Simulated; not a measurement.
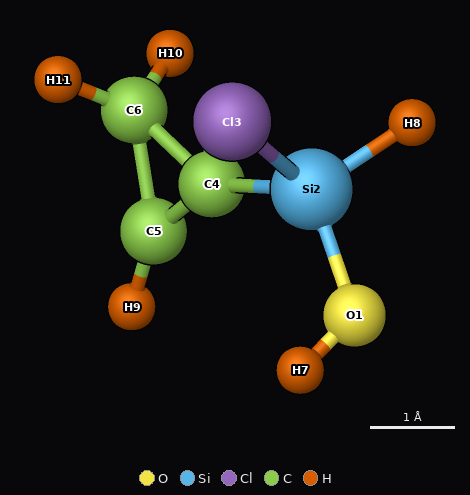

The starting structure (ball-and-stick view, seen at a tilt; atoms are numbered from 1 in the order of the input).

## Run report: C3H5ClOSi, molecular dynamics

- system: C3H5ClOSi, SMILES O[SiH](Cl)C1=CC1
- method: UKS PBE/def2-SVP

The geometry comes from this level: PBE0-D4/def2-TZVP. Figures and captions count atoms from 1; the log counts them from 0 in places.

### Input
```yaml
crystal:
  periodic: [false, false, false]
  atoms:
    - {symbol: O, position_ang: [-0.122241, -2.088505, -1.458567]}
    - {symbol: Si, position_ang: [0.812493, -1.003074, -0.678197]}
    - {symbol: Cl, position_ang: [1.828300, -1.890377, 0.875077]}
    - {symbol: C, position_ang: [-0.148586, 0.359587, 0.057836]}
    - {symbol: C, position_ang: [-1.266969, 0.974591, 0.290965]}
    - {symbol: C, position_ang: [-0.091953, 1.612925, 0.920087]}
    - {symbol: H, position_ang: [-0.803891, -2.541990, -0.959906]}
    - {symbol: H, position_ang: [1.799151, -0.521579, -1.660501]}
    - {symbol: H, position_ang: [-2.334581, 1.008149, 0.149273]}
    - {symbol: H, position_ang: [0.320424, 2.525985, 0.493174]}
    - {symbol: H, position_ang: [0.073252, 1.507288, 1.991458]}
basis:
  gaussian: {orbitals: def2-SVP}
magnetization: {spin_polarized: true, initial_magnetization: 0}
hamiltonian: {xc: {name: PBE}}
md: {timestep: 0.5 fs, n_steps: 50, ensemble: nvt_langevin, temperature: 500, initial_velocities: maxwell_boltzmann, friction: 0.01, seed: 909}
```

Run as:
```bash
dft run in.yaml --threads 4 --pin off --events-out ev --progress --plain --max-ram 10444MiB
```

### What the program printed
```
Functional definition: PBE
  name "PBE"
  cite "Perdew, Burke & Ernzerhof, Phys. Rev. Lett. 77, 3865 (1996) doi:10.1103/PhysRevLett.77.3865"
  parent pbe
  parameter kappa = 0.804
  parameter beta = 0.06672455060314922
  exchange = pbe_x(kappa = kappa, mu = beta*pi^2/3)
  correlation = pbe_c(beta = beta)
1298 factors; their error is unknown
mean field evaluation 1: about -25602.3207 eV, gradient 5.1e1 eV
mean field evaluation 2: about -25573.1033 eV, gradient 9.6e1 eV
mean field evaluation 4: about -25613.7787 eV, gradient 8.9e0 eV
mean field evaluation 8: about -25614.1453 eV, gradient 2.0e-1 eV
mean field evaluation 16: about -25614.0617 eV, gradient 2.5e-4 eV
mean field -25614.06168626 eV, -941.2994051354 hartree, gradient 3.9e-5 eV, S^2 0.000000; 0 other end points of the search recorded, 0 dependent functions left out
the calculation of the forces begins
reference -25614.06172173 eV, -941.2994064388 hartree; 31, 31 occupied and 86, 86 virtual orbitals, 1298 factors
md step     0: t =     0.00 fs  T =   454.5 K  F+E_penalty+E_count = -25614.06168626 eV  E_kin = 0.646300 eV  (32 SCF iters)
these checks for a lower state are left out or cut short: starts, cluster_reference, orbital_swaps, neighbouring_geometries, increment
1298 factors; their error is unknown
mean field -25614.04350393 eV, -941.2987369473 hartree, gradient 8.1e-6 eV, S^2 0.000000; 0 other end points of the search recorded, 0 dependent functions left out
the calculation of the forces begins
reference -25614.04353946 eV, -941.2987382530 hartree; 31, 31 occupied and 86, 86 virtual orbitals, 1298 factors
md step     1: t =     0.50 fs  T =   455.2 K  F+E_penalty+E_count = -25614.04350393 eV  E_kin = 0.647265 eV  (36 SCF iters)
[... from here on the SCF iterations and repeated set-up lines of each step are left out, up to the last step ...]
md step     2: t =     1.00 fs  T =   436.6 K  F+E_penalty+E_count = -25614.01956702 eV  E_kin = 0.620791 eV  (35 SCF iters)
md step     3: t =     1.50 fs  T =   412.8 K  F+E_penalty+E_count = -25613.99869150 eV  E_kin = 0.586976 eV  (36 SCF iters)
md step     4: t =     2.00 fs  T =   387.8 K  F+E_penalty+E_count = -25613.98864253 eV  E_kin = 0.551450 eV  (36 SCF iters)
md step     5: t =     2.50 fs  T =   390.2 K  F+E_penalty+E_count = -25613.98541140 eV  E_kin = 0.554790 eV  (36 SCF iters)
md step     6: t =     3.00 fs  T =   379.2 K  F+E_penalty+E_count = -25613.97687022 eV  E_kin = 0.539201 eV  (37 SCF iters)
md step     7: t =     3.50 fs  T =   369.9 K  F+E_penalty+E_count = -25613.95628696 eV  E_kin = 0.525905 eV  (37 SCF iters)
md step     8: t =     4.00 fs  T =   343.8 K  F+E_penalty+E_count = -25613.92010947 eV  E_kin = 0.488895 eV  (37 SCF iters)
md step     9: t =     4.50 fs  T =   318.3 K  F+E_penalty+E_count = -25613.86859814 eV  E_kin = 0.452526 eV  (37 SCF iters)
md step    10: t =     5.00 fs  T =   302.3 K  F+E_penalty+E_count = -25613.80664332 eV  E_kin = 0.429883 eV  (37 SCF iters)
md step    11: t =     5.50 fs  T =   265.7 K  F+E_penalty+E_count = -25613.74421574 eV  E_kin = 0.377775 eV  (37 SCF iters)
md step    12: t =     6.00 fs  T =   229.8 K  F+E_penalty+E_count = -25613.69532746 eV  E_kin = 0.326684 eV  (37 SCF iters)
md step    13: t =     6.50 fs  T =   227.2 K  F+E_penalty+E_count = -25613.66860506 eV  E_kin = 0.323074 eV  (36 SCF iters)
md step    14: t =     7.00 fs  T =   217.5 K  F+E_penalty+E_count = -25613.66393201 eV  E_kin = 0.309221 eV  (36 SCF iters)
md step    15: t =     7.50 fs  T =   226.9 K  F+E_penalty+E_count = -25613.67643696 eV  E_kin = 0.322594 eV  (36 SCF iters)
md step    16: t =     8.00 fs  T =   243.7 K  F+E_penalty+E_count = -25613.69656251 eV  E_kin = 0.346564 eV  (36 SCF iters)
md step    17: t =     8.50 fs  T =   258.0 K  F+E_penalty+E_count = -25613.71624973 eV  E_kin = 0.366807 eV  (37 SCF iters)
md step    18: t =     9.00 fs  T =   259.4 K  F+E_penalty+E_count = -25613.73087242 eV  E_kin = 0.368873 eV  (35 SCF iters)
md step    19: t =     9.50 fs  T =   270.6 K  F+E_penalty+E_count = -25613.74051916 eV  E_kin = 0.384798 eV  (36 SCF iters)
md step    20: t =    10.00 fs  T =   285.4 K  F+E_penalty+E_count = -25613.74430640 eV  E_kin = 0.405742 eV  (37 SCF iters)
md step    21: t =    10.50 fs  T =   270.9 K  F+E_penalty+E_count = -25613.74642360 eV  E_kin = 0.385122 eV  (37 SCF iters)
md step    22: t =    11.00 fs  T =   271.3 K  F+E_penalty+E_count = -25613.75145976 eV  E_kin = 0.385706 eV  (37 SCF iters)
md step    23: t =    11.50 fs  T =   294.7 K  F+E_penalty+E_count = -25613.75801942 eV  E_kin = 0.419006 eV  (37 SCF iters)
md step    24: t =    12.00 fs  T =   289.8 K  F+E_penalty+E_count = -25613.76492191 eV  E_kin = 0.412020 eV  (37 SCF iters)
md step    25: t =    12.50 fs  T =   295.3 K  F+E_penalty+E_count = -25613.76994174 eV  E_kin = 0.419853 eV  (37 SCF iters)
md step    26: t =    13.00 fs  T =   286.3 K  F+E_penalty+E_count = -25613.77324743 eV  E_kin = 0.407069 eV  (37 SCF iters)
md step    27: t =    13.50 fs  T =   302.6 K  F+E_penalty+E_count = -25613.77716662 eV  E_kin = 0.430289 eV  (37 SCF iters)
md step    28: t =    14.00 fs  T =   320.5 K  F+E_penalty+E_count = -25613.78380302 eV  E_kin = 0.455668 eV  (37 SCF iters)
md step    29: t =    14.50 fs  T =   314.2 K  F+E_penalty+E_count = -25613.79533901 eV  E_kin = 0.446705 eV  (36 SCF iters)
md step    30: t =    15.00 fs  T =   304.7 K  F+E_penalty+E_count = -25613.80678150 eV  E_kin = 0.433296 eV  (36 SCF iters)
md step    31: t =    15.50 fs  T =   314.3 K  F+E_penalty+E_count = -25613.81677833 eV  E_kin = 0.446844 eV  (36 SCF iters)
md step    32: t =    16.00 fs  T =   344.5 K  F+E_penalty+E_count = -25613.82496114 eV  E_kin = 0.489799 eV  (37 SCF iters)
md step    33: t =    16.50 fs  T =   334.9 K  F+E_penalty+E_count = -25613.82909499 eV  E_kin = 0.476189 eV  (37 SCF iters)
md step    34: t =    17.00 fs  T =   343.6 K  F+E_penalty+E_count = -25613.82847152 eV  E_kin = 0.488618 eV  (37 SCF iters)
md step    35: t =    17.50 fs  T =   352.5 K  F+E_penalty+E_count = -25613.82264368 eV  E_kin = 0.501148 eV  (37 SCF iters)
md step    36: t =    18.00 fs  T =   354.3 K  F+E_penalty+E_count = -25613.81163642 eV  E_kin = 0.503746 eV  (37 SCF iters)
md step    37: t =    18.50 fs  T =   339.8 K  F+E_penalty+E_count = -25613.80377227 eV  E_kin = 0.483122 eV  (36 SCF iters)
md step    38: t =    19.00 fs  T =   320.5 K  F+E_penalty+E_count = -25613.80677021 eV  E_kin = 0.455769 eV  (36 SCF iters)
md step    39: t =    19.50 fs  T =   332.8 K  F+E_penalty+E_count = -25613.82554230 eV  E_kin = 0.473127 eV  (36 SCF iters)
md step    40: t =    20.00 fs  T =   337.0 K  F+E_penalty+E_count = -25613.85676411 eV  E_kin = 0.479203 eV  (37 SCF iters)
md step    41: t =    20.50 fs  T =   365.9 K  F+E_penalty+E_count = -25613.88627054 eV  E_kin = 0.520206 eV  (37 SCF iters)
md step    42: t =    21.00 fs  T =   350.2 K  F+E_penalty+E_count = -25613.90162298 eV  E_kin = 0.497960 eV  (37 SCF iters)
md step    43: t =    21.50 fs  T =   351.9 K  F+E_penalty+E_count = -25613.89456526 eV  E_kin = 0.500329 eV  (37 SCF iters)
md step    44: t =    22.00 fs  T =   346.0 K  F+E_penalty+E_count = -25613.86733955 eV  E_kin = 0.491993 eV  (37 SCF iters)
md step    45: t =    22.50 fs  T =   336.3 K  F+E_penalty+E_count = -25613.83133636 eV  E_kin = 0.478241 eV  (37 SCF iters)
md step    46: t =    23.00 fs  T =   317.5 K  F+E_penalty+E_count = -25613.80222124 eV  E_kin = 0.451393 eV  (37 SCF iters)
md step    47: t =    23.50 fs  T =   337.6 K  F+E_penalty+E_count = -25613.79179047 eV  E_kin = 0.479959 eV  (36 SCF iters)
md step    48: t =    24.00 fs  T =   372.3 K  F+E_penalty+E_count = -25613.80380490 eV  E_kin = 0.529394 eV  (37 SCF iters)
md step    49: t =    24.50 fs  T =   390.7 K  F+E_penalty+E_count = -25613.83207233 eV  E_kin = 0.555535 eV  (37 SCF iters)
these checks for a lower state are left out or cut short: starts, cluster_reference, orbital_swaps, neighbouring_geometries, increment
1298 factors; their error is unknown
mean field evaluation 416: about -25613.8638 eV, gradient 9.1e-6 eV
mean field -25613.86383731 eV, -941.2921343207 hartree, gradient 9.1e-6 eV, S^2 0.000000; 0 other end points of the search recorded, 0 dependent functions left out
the calculation of the forces begins
reference -25613.86387257 eV, -941.2921356165 hartree; 31, 31 occupied and 86, 86 virtual orbitals, 1298 factors
1298 factors; their error is unknown
mean field -25613.86383731 eV, -941.2921343207 hartree, gradient 2.6e-5 eV, S^2 0.000000; 1 other end points of the search recorded, 0 dependent functions left out
the calculation of the forces begins
reference -25613.86387257 eV, -941.2921356165 hartree; 31, 31 occupied and 86, 86 virtual orbitals, 1298 factors
md step    50: t =    25.00 fs  T =   407.6 K  F+E_penalty+E_count = -25613.86383731 eV  E_kin = 0.579568 eV  (36 SCF iters)
```

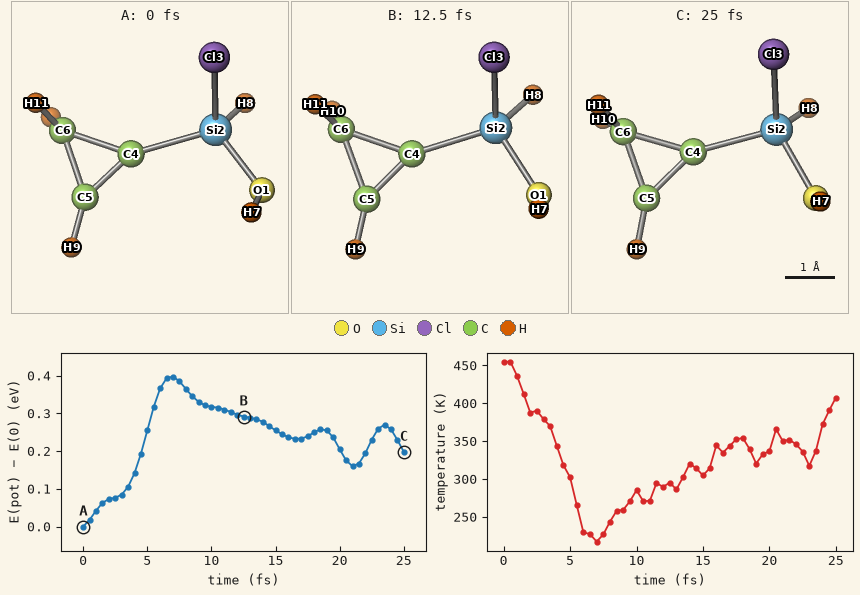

Frames of the molecular dynamics (ball-and-stick, seen at a tilt) above the curves, on which the letters mark them. The trajectory kept here has 51 frames over 25 fs. The temperature starts at 455 K, ranges from 217 to 455 K and averages 337 K over the second half. The potential energy ends 0.198 eV above its first value. After an unweighted best fit of the last frame on the first, the root-mean-square displacement is 0.16 Å, and H7 has moved furthest (0.30 Å).

```
Total energy: -25613.86387257 eV, -941.2921356165 hartree
Atom 0 at    -0.339485    -2.042532    -1.423193 Å, force     0.059744    -1.401374     1.230844 eV/Å
Atom 1 at     0.808114    -1.048639    -0.695302 Å, force     0.140475     0.071438    -0.856193 eV/Å
Atom 2 at     1.846168    -1.868504     0.941992 Å, force    -0.222207    -0.033964    -0.381343 eV/Å
Atom 3 at    -0.065609     0.409792    -0.085023 Å, force    -1.892255     0.684865     0.493836 eV/Å
Atom 4 at    -1.252484     1.015803     0.148478 Å, force     1.838129    -1.419095    -0.746936 eV/Å
Atom 5 at    -0.109064     1.574657     0.859207 Å, force     0.355038     0.941416     1.047769 eV/Å
Atom 6 at    -0.622633    -2.795073    -0.818264 Å, force     0.236411     1.004763    -0.909005 eV/Å
Atom 7 at     1.738381    -0.625211    -1.804320 Å, force     0.107532    -0.250185     0.273864 eV/Å
Atom 8 at    -2.285295     1.066785    -0.119864 Å, force    -1.037724     0.002362    -0.076639 eV/Å
Atom 9 at     0.239389     2.560083     0.544385 Å, force     0.531498     0.523069    -0.214571 eV/Å
Atom 10 at     0.035441     1.430099     1.948577 Å, force    -0.116641    -0.123294     0.138375 eV/Å
Dipole moment:    -0.286879    -0.054243     0.088247 e Å
```

### Trajectory as extended XYZ (Å, eV, eV/Å), 9 of the 51 frames kept, from step=0 to step=50
```
11
Properties=species:S:1:pos:R:3:forces:R:3 step=0 time_fs=0.0 energy=-25614.06169 temperature=454.5
O    -0.1222   -2.0885   -1.4586   -0.1698  -0.4792  -0.9895
Si    0.8125   -1.0031   -0.6782    0.4185   0.5469   0.1781
Cl    1.8283   -1.8904    0.8751    0.3286  -0.2693   0.5032
C    -0.1486    0.3596    0.0578    0.9331  -0.5914  -0.2637
C    -1.2670    0.9746    0.2910   -0.8647   0.4556   0.1619
C    -0.0920    1.6129    0.9201   -0.0489  -0.0226  -0.0351
H    -0.8039   -2.5420   -0.9599   -0.5119  -0.3197   0.3611
H     1.7992   -0.5216   -1.6605    0.2043   0.1199  -0.2579
H    -2.3346    1.0081    0.1493   -0.6812   0.0323  -0.0831
H     0.3204    2.5260    0.4932    0.2687   0.5684  -0.2306
H     0.0733    1.5073    1.9915    0.1232  -0.0409   0.6557
11
Properties=species:S:1:pos:R:3:forces:R:3 step=6 time_fs=3.0 energy=-25613.97687 temperature=379.2
O    -0.1487   -2.0840   -1.4433    0.1108  -0.2004  -0.9596
Si    0.8211   -1.0125   -0.6662    0.6544   0.4457  -0.9908
Cl    1.8274   -1.8765    0.8671    0.5480  -0.5518   1.0339
C    -0.1390    0.3598    0.0349   -0.0039   0.4117   0.4989
C    -1.2851    0.9612    0.2699    1.0698   0.7831   0.3585
C    -0.0831    1.6217    0.9203   -0.4492  -0.5936  -0.1777
H    -0.7917   -2.6154   -0.9732   -0.4558  -0.2949   0.4408
H     1.9103   -0.5980   -1.6532   -0.5935  -0.0165   0.2349
H    -2.3541    1.0068    0.1536   -0.7061  -0.0131  -0.1630
H     0.4311    2.5125    0.5477   -0.1589   0.4862  -0.5873
H     0.0593    1.5698    2.0103   -0.0158  -0.4564   0.3113
11
Properties=species:S:1:pos:R:3:forces:R:3 step=12 time_fs=6.0 energy=-25613.69533 temperature=229.8
O    -0.1775   -2.0782   -1.4383   -1.1757  -1.4184   0.2711
Si    0.8257   -1.0185   -0.6590    0.6044   0.1502  -1.7542
Cl    1.8260   -1.8632    0.8600    0.7207  -0.7868   1.4949
C    -0.1305    0.3629    0.0122   -0.5483   1.0104   0.9519
C    -1.2928    0.9560    0.2506   -0.0836   1.0618   0.2412
C    -0.0804    1.6278    0.9190    0.1467   0.1130   0.1711
H    -0.8088   -2.7010   -0.9536    1.1533   1.2262  -0.6572
H     1.9887   -0.6711   -1.6341   -1.0232   0.0341   0.3658
H    -2.4300    1.0084    0.1332    1.4660  -0.1384   0.0242
H     0.5165    2.5414    0.5676   -1.0826  -0.6743  -0.2542
H     0.0513    1.5977    2.0519   -0.1776  -0.5778  -0.8546
11
Properties=species:S:1:pos:R:3:forces:R:3 step=19 time_fs=9.5 energy=-25613.74052 temperature=270.6
O    -0.2190   -2.0776   -1.4358    1.0454   0.8774  -0.7005
Si    0.8323   -1.0209   -0.6571   -0.4684  -0.3513  -1.8431
Cl    1.8275   -1.8528    0.8588    0.7532  -0.9217   1.7860
C    -0.1256    0.3802   -0.0105   -0.5480   0.8907   1.0051
C    -1.2943    0.9623    0.2313    0.7749   0.9944   0.1724
C    -0.0715    1.6335    0.9190   -0.6818  -0.9519  -0.4391
H    -0.7581   -2.6967   -0.9587   -0.6200  -0.6332   0.7330
H     1.9993   -0.7719   -1.5814   -0.5885   0.3512  -0.1860
H    -2.4064    1.0093    0.0725    0.9066  -0.0693   0.0772
H     0.5122    2.4988    0.5522   -0.5393   0.2827  -0.4053
H     0.0415    1.5674    2.0263   -0.0340  -0.4691  -0.1997
11
Properties=species:S:1:pos:R:3:forces:R:3 step=25 time_fs=12.5 energy=-25613.76994 temperature=295.3
O    -0.2515   -2.0732   -1.4343    0.5726   0.2298   0.1323
Si    0.8371   -1.0289   -0.6561   -1.8240  -0.3333  -1.2366
Cl    1.8301   -1.8507    0.8654    0.7276  -0.9272   1.8005
C    -0.1237    0.4001   -0.0241    0.3385   0.0242   0.5844
C    -1.2830    0.9701    0.2164    2.0951   0.8877   0.4399
C    -0.0708    1.6306    0.9144   -1.1496  -1.4857  -0.7657
H    -0.7342   -2.7322   -0.9081    0.0091   0.0944   0.1120
H     1.9432   -0.8207   -1.5594    0.4018   0.5774  -0.9450
H    -2.3251    0.9992    0.0229   -1.3579   0.0728  -0.1787
H     0.4524    2.4821    0.5080    0.0647   1.0217  -0.3277
H     0.0437    1.4971    1.9948    0.1222  -0.1618   0.3847
11
Properties=species:S:1:pos:R:3:forces:R:3 step=31 time_fs=15.5 energy=-25613.81678 temperature=314.3
O    -0.2769   -2.0654   -1.4353   -0.0483  -0.9069   1.1456
Si    0.8353   -1.0397   -0.6601   -1.8247   0.1824  -1.1226
Cl    1.8362   -1.8515    0.8765    0.5715  -0.7903   1.4740
C    -0.1245    0.4233   -0.0328    2.0033  -1.6075  -0.2714
C    -1.2636    0.9795    0.2011   -1.0005   1.1134   0.1926
C    -0.0787    1.6165    0.9031   -0.2179   0.2664  -0.3986
H    -0.7029   -2.7710   -0.8571    0.6036   1.1056  -0.8063
H     1.9134   -0.8070   -1.6013    0.3723   0.4707  -0.7601
H    -2.3231    1.0026   -0.0480   -0.2972   0.0658   0.1258
H     0.3860    2.5329    0.4395   -0.3054  -0.2484   0.7345
H     0.0421    1.4249    1.9973    0.1433   0.3489  -0.3135
11
Properties=species:S:1:pos:R:3:forces:R:3 step=38 time_fs=19.0 energy=-25613.80677 temperature=320.5
O    -0.3029   -2.0570   -1.4320    1.2996   1.4153  -0.6773
Si    0.8256   -1.0503   -0.6683   -0.4242   0.7691  -1.7965
Cl    1.8401   -1.8568    0.8984    0.2696  -0.5303   0.8016
C    -0.1097    0.4288   -0.0458    1.6652  -1.9473  -0.6496
C    -1.2489    0.9955    0.1860   -2.8639   0.2698  -0.7309
C    -0.0959    1.5941    0.8871    0.4493   1.5609   0.2493
H    -0.6282   -2.7296   -0.8656   -0.8782  -1.5109   1.1245
H     1.9032   -0.7457   -1.7179   -0.5418   0.0170   0.4069
H    -2.3383    1.0113   -0.1231    1.0061   0.0644   0.5811
H     0.2946    2.5648    0.4277   -0.0615  -0.6392   1.0168
H     0.0406    1.3811    1.9791    0.0797   0.5313  -0.3258
11
Properties=species:S:1:pos:R:3:forces:R:3 step=44 time_fs=22.0 energy=-25613.86734 temperature=346.0
O    -0.3199   -2.0459   -1.4285    0.0675  -1.2235   1.2040
Si    0.8179   -1.0524   -0.6792    0.1068   0.6800  -1.5885
Cl    1.8432   -1.8615    0.9190    0.0420  -0.2995   0.2289
C    -0.0868    0.4189   -0.0648   -0.4249  -0.5645  -0.1119
C    -1.2516    1.0095    0.1704    0.4447  -0.9825  -0.7747
C    -0.1034    1.5848    0.8706   -0.0496   0.3073   0.6754
H    -0.6214   -2.7854   -0.8209    0.2278   0.8999  -0.8560
H     1.8401   -0.6832   -1.7822   -0.4718  -0.2133   0.6520
H    -2.2833    1.0399   -0.1310   -0.8087   0.0619   0.0746
H     0.2277    2.5306    0.4826    0.7859   1.1212   0.0025
H     0.0323    1.3949    1.9410    0.0803   0.2131   0.4938
11
Properties=species:S:1:pos:R:3:forces:R:3 step=50 time_fs=25.0 energy=-25613.86384 temperature=407.6
O    -0.3395   -2.0425   -1.4232    0.0597  -1.4014   1.2308
Si    0.8081   -1.0486   -0.6953    0.1405   0.0714  -0.8562
Cl    1.8462   -1.8685    0.9420   -0.2222  -0.0340  -0.3813
C    -0.0656    0.4098   -0.0850   -1.8923   0.6849   0.4938
C    -1.2525    1.0158    0.1485    1.8381  -1.4191  -0.7469
C    -0.1091    1.5747    0.8592    0.3550   0.9414   1.0478
H    -0.6226   -2.7951   -0.8183    0.2364   1.0048  -0.9090
H     1.7384   -0.6252   -1.8043    0.1075  -0.2502   0.2739
H    -2.2853    1.0668   -0.1199   -1.0377   0.0024  -0.0766
H     0.2394    2.5601    0.5444    0.5315   0.5231  -0.2146
H     0.0354    1.4301    1.9486   -0.1166  -0.1233   0.1384
```

### Summary

- outcome: finished
- mean temperature over the second half: 337 K
- trajectory: 50 steps, 25 fs
- ensemble: nvt_langevin
- temperature in the input: 500 K
- time step: 0.5 fs
- potential energy (last step): −25613.8639 eV
- SCF solution under orbital rotations (last step): stable
- largest force (length of the vector) (last step): 2.439 eV/Å
- dipole moment (last step): 1.47 D
- hardware: 4 threads of Arm Neoverse V1, 23 GiB of memory available, shared host
- wall time: 2.2 min (CPU time 8.3 min)
- peak memory: 0.2 GiB

### Remarks

So short a trajectory is not equilibrated. The logged temperature at the start can lie below the typed one, since it is counted over all degrees of freedom. The temperature stays far from the 500 K of the thermostat over the second half: the run isn't equilibrated.
